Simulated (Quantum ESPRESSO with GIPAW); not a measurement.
# 17O shielding of SiO2 under strain

GIPAW runs (PBEsol, plane-wave PAW from pslibrary 1.0.0 recipes, cutoffs 55 and 330 Ry, one 6×6×6 mesh for all shielding runs; Quantum ESPRESSO with GIPAW, a patched development version; no spin-orbit coupling, no macroscopic shape term) on SiO2, space group I-42d before straining. The cell below is strained equally along all axes, and the atoms are relaxed in pw.x at each strain, zero included.

```xyz
6
Lattice="-2.3740 2.3740 3.7440 2.3740 -2.3740 3.7440 2.3740 2.3740 -3.7440" Properties=species:S:1:pos:R:3 pbc="T T T"
Si    0.0000    2.3740    1.8720
Si    0.0000    0.0000    0.0000
O    -0.5858    3.5611    0.9360
O    -1.1870    1.7882    2.8080
O     0.5858    1.1870    0.9360
O     1.1870    2.9599    2.8080
```

The cell is an entry of the Crystallography Open Database; it need not be the form that is stable at ambient conditions.

The bonds are those of O (atom 3; bridging Si-O-Si, 138°). One row is withheld.

```tsv
strain (%)	mean bond (Å)	σ_iso Si (ppm)	σ_iso O (ppm)	span O (ppm)
-1.5	1.6202	416.56	201.29	73.9
-1.125	1.6204	?	?	?
-0.75	1.6207	419.08	203.11	76.2
0	1.6212	421.73	204.80	78.5
+0.75	1.6218	424.46	206.30	81.0
+1.5	1.6222	427.35	207.74	84.1
```

**Task.** Fit σ_iso of O against strain, judge whether a straight line is enough, and predict the withheld row at -1.125 %.

1. With n = 5: Σx = 0.000, Σy = 1023.24, Σx² = 5.6250, Σxy = 12.067.

2. Slope b = (nΣxy − ΣxΣy)/(nΣx² − (Σx)²) = 2.15 ppm per %, intercept a = (Σy − bΣx)/n = 204.65 ppm.

3. Residuals (run less line), in the order of the table: -0.14, +0.07, +0.15, +0.04, -0.13 ppm. They bend in one sense; the largest is 2.4 % of the range of σ, so a quadratic term is needed: σ = 204.78 + 2.145 x − 0.121 x², with residuals of 0.02 ppm or less.

4. At -1.125 % (inside the fitted range) the line gives 202.23 ppm and the parabola 202.22 ppm.

5. The run gives:

```tsv
strain (%)	mean bond (Å)	σ_iso Si (ppm)	σ_iso O (ppm)	span O (ppm)
-1.125	1.6204	417.81	202.22	75.0
```

Prediction less run: the line misses by +0.01 ppm, the parabola hits it to the digits shown. By the parabola, a strain of +1 % changes σ of O by +2.02 ppm and one of −1 % by -2.27 ppm; the mean slope is +2.15 ppm per %. The shift moves the opposite way, scaled by the slope of a reference line. Over the table σ of Si goes from 416.56 to 427.35 ppm. Zero strain is the database's lattice with relaxed atoms, not this functional's rest cell, and neither cutoff nor mesh was tested for the slopes. The omitted shape term, common to all sites, changes with strain too. This build of gipaw.x prints that it is not audited and that its numbers are no references by themselves. The relaxations ran on cheaper settings and stop at small residual forces, which adds noise that small residuals can't be told from. 17O is quadrupolar, so a real line also moves with the field gradient, which is not computed here. pw.x warned of eigenvalues not converged in some cycles of these runs, which then met the threshold.

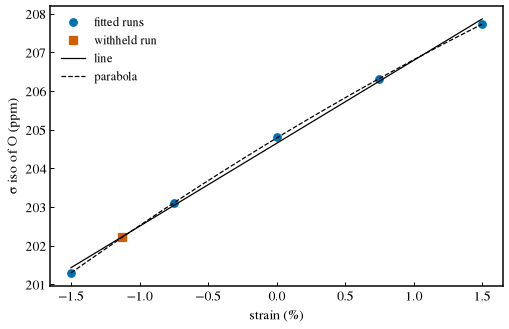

σ_iso of O against strain.

Measured cost of this study's runs, whether or not they are used above (PBEsol, SiO2, 6 atoms, k-mesh 6×6×6, cutoff 55 Ry), all on 4 MPI ranks of Arm Neoverse V1, shared host:

| program | run | runs | wall time |
| --- | --- | --- | --- |
| Quantum ESPRESSO's pw.x | SCF | 6 | 88 s to 2.1 min each |
| Quantum ESPRESSO's gipaw.x | NMR shieldings | 6 | 5.7 to 6.1 min each |

Each time is that of one step. Some steps read the files of earlier runs, which need not all be listed here.

[Banner, clock, file and message-heading lines were taken out of the pw.x and gipaw.x logs.]

[Logs are printed without paths, hosts, clocks, repeated set-up lines and the standing remarks that a program may print on its own settings, such as how far it seeks lower states.]

[Hosts, paths, dates, database ids (printed as entryN), source tags and the programs' standing remarks are cut or masked in the printed files.]

[This study's Quantum ESPRESSO runs used a patched development version (8.0dev).]
